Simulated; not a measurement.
## Geometry relaxation, with input and output: H2

The run: geometry relaxation of H2. Method and program: RKS PBE0-D4/def2-TZVP.

Figures and captions count atoms from 1; the log counts them from 0 in places.

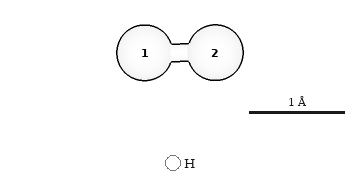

Fig. 1: The starting structure (ball-and-stick view, seen on its broad side; atoms are numbered from 1 in the order of the input). Bond lengths as drawn: H–H 0.75 Å.

**Input**
```yaml
crystal:
  periodic: [false, false, false]
  atoms:
    - {symbol: H, position_ang: [0.001415, 1.313088, 1.729665]}
    - {symbol: H, position_ang: [-0.211949, 1.720122, 1.137481]}
basis:
  gaussian: {orbitals: def2-TZVP}
hamiltonian: {xc: pbe0, dispersion: d4}
relax: {f_tol: 0.005, max_steps: 200}
```

Run on 4 threads of Arm Neoverse V1, 23 GiB of memory available, shared host.

Launched with:
```bash
dft run in.yaml --threads 4 --pin off --events-out ev --progress --plain --max-ram 9574MiB
```

**Output**
```
Functional definition: PBE0
  name "PBE0"
  cite "Adamo & Barone, J. Chem. Phys. 110, 6158 (1999) doi:10.1063/1.478522"
  cite "Perdew, Burke & Ernzerhof, Phys. Rev. Lett. 77, 3865 (1996) doi:10.1103/PhysRevLett.77.3865"
  parent pbe
  parameter a = 0.25
  parameter kappa = 0.804
  parameter beta = 0.06672455060314922
  exchange = (1 - a)*pbe_x(kappa = kappa, mu = beta*pi^2/3) + a*exact_x
  correlation = pbe_c(beta = beta)
88 factors; their error is unknown
mean field evaluation 1: about -31.7051 eV, gradient 5.0e0 eV
mean field evaluation 2: about -31.7886 eV, gradient 7.3e-1 eV
mean field evaluation 4: about -31.7884 eV, gradient 5.9e-2 eV
mean field evaluation 8: about -31.7884 eV, gradient 1.7e-5 eV
mean field -31.78843549 eV, -1.1682034574 hartree, gradient 1.7e-5 eV, S^2 0.000000; 0 other end points of the search recorded, 0 dependent functions left out
the calculation of the forces begins
reference -31.78845138 eV, -1.1682040412 hartree; 1, 1 occupied and 11, 11 virtual orbitals, 88 factors
relax step   1: F+E_penalty+E_count = -31.79004326 eV  Δ(F+E_penalty+E_count) = +0.000e0 eV  max|allowed force component| = 9.797e-2 eV/Å  Δτ_max = 0.0000 Å  (15 SCF iters, accepted)
these checks for a lower state are left out or cut short: starts, cluster_reference, orbital_swaps, neighbouring_geometries, increment
88 factors; their error is unknown
mean field evaluation 16: about -31.7887 eV, gradient 8.2e-6 eV
mean field -31.78865266 eV, -1.1682114380 hartree, gradient 8.2e-6 eV, S^2 0.000000; 0 other end points of the search recorded, 0 dependent functions left out
the calculation of the forces begins
reference -31.78866852 eV, -1.1682120210 hartree; 1, 1 occupied and 11, 11 virtual orbitals, 88 factors
relax step   2: F+E_penalty+E_count = -31.79025922 eV  Δ(F+E_penalty+E_count) = -2.160e-4 eV  max|allowed force component| = 1.903e-3 eV/Å  Δτ_max = 0.0017 Å  (18 SCF iters, accepted)
88 factors; their error is unknown
mean field -31.78865266 eV, -1.1682114380 hartree, gradient 8.1e-6 eV, S^2 0.000000; 1 other end points of the search recorded, 0 dependent functions left out
the calculation of the forces begins
reference -31.78866852 eV, -1.1682120210 hartree; 1, 1 occupied and 11, 11 virtual orbitals, 88 factors
Total energy: -31.79027508 eV, -1.1682710610 hartree
Atom 0 at     0.000930     1.314012     1.728320 Å, force    -0.000686     0.001308    -0.001903 eV/Å
Atom 1 at    -0.211464     1.719198     1.138826 Å, force     0.000686    -0.001308     0.001903 eV/Å
Dipole moment:    -0.000000     0.000000    -0.000000 e Å
```

**Trajectory as extended XYZ (Å, eV, eV/Å), 2 frames, from step=1 to step=2**
```
2
Properties=species:S:1:pos:R:3:forces:R:3 step=1 energy=-31.79004
H     0.0014    1.3131    1.7297   -0.0353   0.0673  -0.0980
H    -0.2119    1.7201    1.1375    0.0353  -0.0673   0.0980
2
Properties=species:S:1:pos:R:3:forces:R:3 step=2 energy=-31.79026
H     0.0009    1.3140    1.7283   -0.0007   0.0013  -0.0019
H    -0.2115    1.7192    1.1388    0.0007  -0.0013   0.0019
```

**Summary**

```json
{"quantity": "outcome", "value": "converged"}
{"quantity": "total energy", "value": "−31.7903 eV"}
{"quantity": "mean-field energy", "value": "−31.7887 eV"}
{"quantity": "dispersion energy", "value": "−0.0016 eV"}
{"quantity": "SCF solution under orbital rotations", "value": "stable"}
{"quantity": "largest force (length of the vector) at the end", "value": "0.002 eV/Å"}
{"quantity": "dipole moment", "value": "0.00 D"}
{"quantity": "peak memory", "value": "0.42 GiB"}
```

Cost: the PBE0-D4/def2-TZVP relaxation behind this (2 atoms in its input) took 0.15 s (wall time) on 4 threads of Arm Neoverse V1. The machine was shared with other jobs. The program was a development build.
